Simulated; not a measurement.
**Run report: TiO2, single-point calculation**

TiO2 (P4₂/mnm, 6 atoms in the cell), computed with DFT PBE, scalar-relativistic, plane waves, PAW, no spin polarisation.

The structure derives from a Materials Project entry.

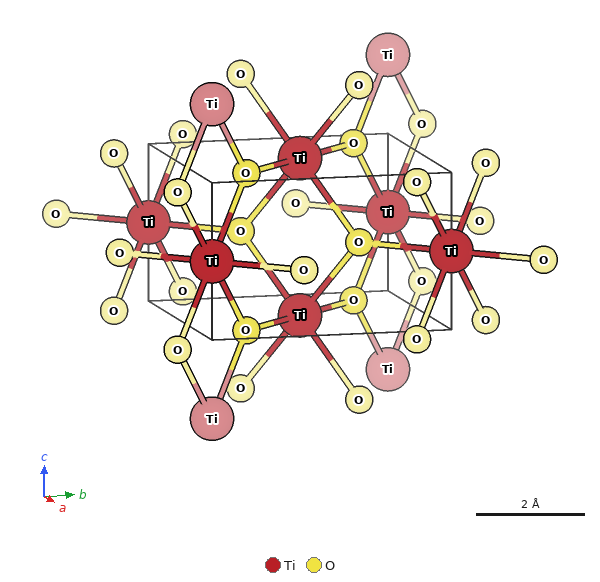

Figure 1. The input geometry (ball-and-stick view of the cell of the calculation, seen slightly off an axis; neighbours outside the cell are drawn fainter). Near neighbours in the crystal (not all of them lie inside the picture): Ti has 6 O at 1.95 to 1.98 Å; O has 3 Ti at 1.95 to 1.98 Å.

### Input
```yaml
crystal:
  lattice:
    - [4.59983732, 0.0, 0.0]
    - [0.0, 4.59983732, 0.0]
    - [0.0, 0.0, 2.95921356]
  atoms:
    - { symbol: Ti, position: [0.5, 0.5, 0.0] }
    - { symbol: Ti, position: [0.0, 0.0, 0.5] }
    - { symbol: O, position: [0.69567868, 0.69567868, 0.5] }
    - { symbol: O, position: [0.80432132, 0.19567868, 0.0] }
    - { symbol: O, position: [0.19567868, 0.80432132, 0.0] }
    - { symbol: O, position: [0.30432132, 0.30432132, 0.5] }
basis:
  ecutwfc: 420
kpoints:
  mp_grid: { grid: [4, 4, 6] }
hamiltonian:
  xc: pbe
scf:
  occupations: { method: gaussian, width: 0.1 }
output:
  forces: true
  stress: true
  eigenvalues: true
```

Command:
```bash
dft run input.yaml --threads 4 --pin off --max-ram 10240MiB --backend cpu --events-out ev --progress --plain --runs-dir out
```

### The program's output
```
Engine: dft, aarch64-unknown-linux-gnu
Pseudopotentials: kind: paw
Pseudopotential: Ti, paw, valence charge 12, recommended cutoff 420 eV (normal), Ti.paw
Pseudopotential: O, paw, valence charge 6, recommended cutoff 420 eV (normal), O.paw
Functional definition: PBE
  parameter kappa = 0.804
  parameter beta = 0.06672455060314922
  exchange = pbe_x(kappa = kappa, mu = beta*pi^2/3)
  correlation = pbe_c(beta = beta)
Crystal: 6 atoms, lattice volume = 62.613 Å³
Basis set: ecut = 420 eV, 1217 PW (Γ), exchange–correlation on 64×64×40 points (8 copies of the dense FFT grid, shifted against one another)
Bands: 30, of which v1, the nominal top of the filled ones, is band 24 counted from 1 (23 counted from 0)
Symmetry: 16 space group operations
Space group: P42/mnm (ITA 136), of the structure as read, at distance tolerance 4.0e-5 Å
k-points: 24 of 96
Non-local potential: Ti, projectors of the file, l = 0: 3, l = 1: 2, l = 2: 3, l = 3: 1
Non-local potential: O, projectors of the file, l = 0: 2, l = 1: 2, l = 2: 1
PAW form: soft (Blöchl's): semilocal exchange-correlation on the pseudo side does not see the compensation charge
PAW one-centre angular grid: Ti, 590 points (default); XC on 64 Gauss nodes
PAW one-centre angular grid: O, 110 points (default); XC on 64 Gauss nodes
Initial density: superposition of atomic densities (neutral atoms: chi_scale 0, normalization atom), corrected by the library's trained network
Initial wavefunctions: pseudopotential atomic-orbital guess
Functional: x = pbe(κ = 0.804, μ = 0.2195149727645171), c = pbe(β = 0.06672455060314922)
SCF iter   1: F=—  HF=-7277.285867 eV  |F-HF|=—  |Δ(HF+E_count)|=         —  Δρ=2.11e-3  dr2=1.67e-3  ethr=1.77e-3  ⟨swp⟩=4.7  Hψ=2852  notcnv=0
preconditioner: auto → Resta (q_TF=auto, 2.610 Å⁻¹)  ε∞=9.0  [insulator: Δε(μ)=1.845 eV  Ē_g=9.400 eV  σ=0.100 eV  W_gap=1.00  n_scr=18 (ndim 8)  ℏωp=26.5 eV  f_vac=0.019  D(μ)=0.00/eV (n_scr^D=0)  ε∞_Penn≈9.0]
SCF iter   2: F=—  HF=-7277.286606 eV  |F-HF|=—  |Δ(HF+E_count)|=   7.39e-4  Δρ=1.27e-3  dr2=5.25e-4  ethr=3.47e-6  ⟨swp⟩=2.6  Hψ=1382  notcnv=0
SCF iter   3: F=—  HF=-7277.286863 eV  |F-HF|=—  |Δ(HF+E_count)|=   2.57e-4  Δρ=6.33e-4  dr2=1.50e-4  ethr=1.09e-6  ⟨swp⟩=2.2  Hψ=1075  notcnv=0
SCF iter   4: F=—  HF=-7277.287011 eV  |F-HF|=—  |Δ(HF+E_count)|=   1.48e-4  Δρ=1.20e-4  dr2=8.71e-6  ethr=3.12e-7  ⟨swp⟩=2.2  Hψ=1043  notcnv=0
SCF iter   5: F=—  HF=-7277.287024 eV  |F-HF|=—  |Δ(HF+E_count)|=   1.24e-5  Δρ=3.04e-5  dr2=5.39e-7  ethr=1.81e-8  ⟨swp⟩=2.0  Hψ=1007  notcnv=0
SCF iter   6: F=-7277.287024 eV  HF=-7277.287024 eV  |F-HF|=6.64e-8  |Δ(HF+E_count)|=   1.47e-7  Δρ=1.08e-5  dr2=7.45e-8  ethr=2.08e-10  ⟨swp⟩=7.2  Hψ=2920  notcnv=0
SCF 1 converged in 6 iterations: F = -7277.287024 eV  dr2 = 7.45e-8
  greatest PAW one-centre occupation: 0.999 electrons in one spin orbital (limit 2), on the Ti atom at site 1 (counted from 0), in its partial waves of l = 0
```

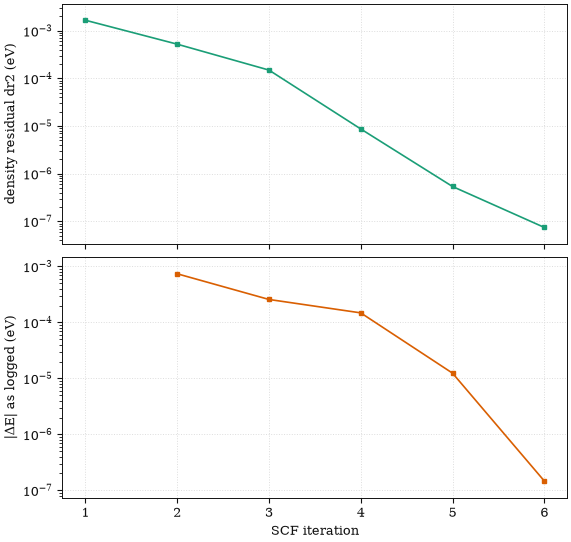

Figure 2. Convergence of the self-consistent field: density residual dr2 and size of the energy change against the SCF iteration. The residual falls at every step.

```
SCF converged after 6 iterations
Free energy (F): -7277.287024 eV
Harris-Foulkes:  -7277.287024 eV  (|F-HF|=6.64e-8)
Internal energy: -7277.287024 eV  (E = F + TS)
E sigma→0 (E₀):  -7277.287024 eV
Fermi energy:    10.032282 eV
--- Per-component energies (eV) ---
  E_band       = -392.967171
  E_kinetic    = 1246.812913
  E_local      = -3088.964019  (includes V_loc(G=0)·N_el)
  E_nonlocal   = 196.402458
  E_hartree    = 1176.205433
  E_xc         = -492.775908
  E_vxc        = -624.101831  (∫ρ·V_xc dr)
  E_paw        = -2721.882803  (= ΣΔE_a)
  E_vpaw       = -475.532028  (= ΣTr[D̂ρ^β])
  E_aug_tail   = 0.010118  (compensation charges beyond the density's cutoff)
  E_ewald      = -3593.095216
  E_smearing   = -0.000000  (= −TS)
  E_closure    = -0.000000  (closes the sum)
  Σ components = -7277.287024   (vs F -7277.287024, Δ=0.00e0)
--- Forces (eV/Å), atoms counted from 1 ---
  atom   1  Ti    -0.00000000    -0.00000000    -0.00000000
  atom   2  Ti     0.00000000    -0.00000000     0.00000000
  atom   3  O     -0.00297600    -0.00297600     0.00000000
  atom   4  O      0.00297600    -0.00297600     0.00000000
  atom   5  O     -0.00297600     0.00297600     0.00000000
  atom   6  O      0.00297600     0.00297600    -0.00000000
  max |Σ_I F_I| component: 4.34e-18 eV/Å
--- Stress (GPa, compression-positive) ---
        4.516053       0.000000       0.000000
        0.000000       4.516053       0.000000
        0.000000       0.000000       3.729786
  P = ⅓ Tr σ = 4.2540 GPa (42.540 kbar)
--- Band table (eV; the first three rows and the last of 24) ---
  k-point 0: bands = ["-47.7792", "-47.7623", "-24.0960", "-24.0960", "-23.9321", "-23.9321", "-23.8920", "-23.8577", "-9.0992", "-7.9323", "-7.2023", "-7.2023", "3.3450", "3.7614", "4.1950", "5.2923", "5.2923", "6.5509", "6.5509", "7.1207", "8.3957", "8.6476", "8.6476", "9.1001", "10.9645", "11.2521", "11.4966", "11.5947", "11.5947", "13.4788"]
  k-point 1: bands = ["-47.7680", "-47.7534", "-24.0665", "-24.0665", "-24.0042", "-23.9759", "-23.9272", "-23.9272", "-8.8211", "-7.7810", "-7.3307", "-7.3307", "3.7329", "4.0497", "4.5116", "5.0586", "5.0586", "6.3792", "7.0249", "7.0249", "7.4092", "8.1272", "8.1272", "8.9373", "11.3548", "11.4744", "11.5294", "11.9225", "11.9225", "13.4421"]
  k-point 2: bands = ["-47.7447", "-47.7363", "-24.2210", "-24.2062", "-24.0013", "-24.0013", "-23.9229", "-23.9229", "-8.1849", "-7.5857", "-7.5857", "-7.5451", "4.5286", "4.5880", "5.0855", "5.0855", "5.3389", "5.4139", "6.0211", "7.0615", "7.0615", "7.5331", "7.5331", "8.1164", "11.4520", "11.8156", "12.2381", "12.4990", "12.4990", "12.8424"]
  k-point 23: bands = ["-47.7303", "-47.7303", "-24.3215", "-24.3215", "-23.9567", "-23.9567", "-23.9362", "-23.9362", "-7.8039", "-7.8039", "-7.5276", "-7.5276", "4.3905", "4.3905", "4.5411", "4.5411", "5.5754", "5.5754", "6.3664", "6.3664", "7.8138", "7.8138", "8.4281", "8.4281", "11.6975", "11.6975", "12.3006", "12.3006", "12.3133", "12.3133"]
```

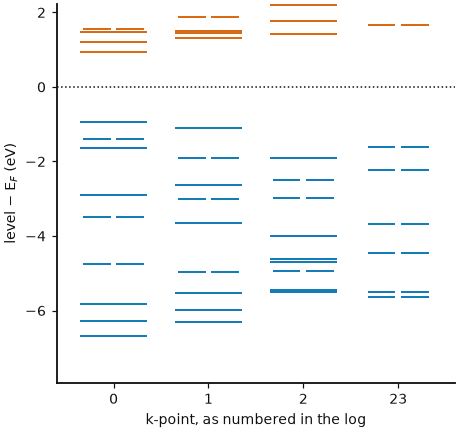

Figure 3. Kohn–Sham levels near the Fermi level (dotted) at the few k-points that the log prints; levels within 0.02 eV of each other stand side by side. Among these points the highest filled and lowest empty levels are 1.86 eV apart, which is the gap on the mesh.

### Key numbers

| quantity | value |
| --- | --- |
| outcome | converged |
| space group (tolerance 0.01 Å) | P4₂/mnm (136) |
| electrons treated | 48 |
| free energy | −7277.2870 eV |
| Fermi energy | 10.032 eV |
| gap on the k-point mesh | 1.86 eV |
| pressure | 4.25 GPa |
| largest force (length of the vector) | 0.004 eV/Å |
| hardware | 4 threads of Arm Neoverse V2, 24 GiB of memory available, shared host |
| wall time | 0.65 s (CPU time 2.1 s) |
| peak memory | 0.36 GiB |
